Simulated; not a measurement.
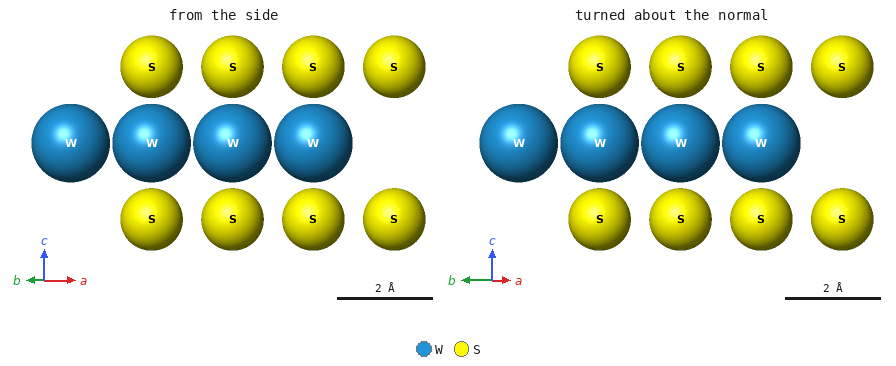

A spheres-only picture of a periodic sheet, seen from the side and turned about the normal. The surface normal points up in side views; the vacuum is left out. 2×2 cells are drawn in the plane, with atoms at the edges repeated.

The cell holds 1 W, 2 S.

### How is each face terminated?

The top face ends in S, the bottom face in S. The two faces are alike.

### Read the thickness off the scale bar.

About 3.2 Å from the lowest to the highest atom.

### What is the stacking of atomic planes, top to bottom?

Three planes: S / W / S.

Its origin is a structure listed in the Materials Project. The cell was then strained or its atoms displaced on purpose. The program was used for an electronic-structure calculation on it.

At this level of theory the run's own cell isn't at rest (stretched, at -8 GPa and forces up to 2.3 eV/Å), so its distances can differ from those at equilibrium, the more so the softer the solid.

The PBEsol single point behind this (3 atoms in its input) needed 20 s of wall time on one thread of Intel Xeon at 2.5 GHz (Skylake/Cascade Lake), with a peak memory of 0.43 GiB. The host was shared with other jobs. The program was a development build.
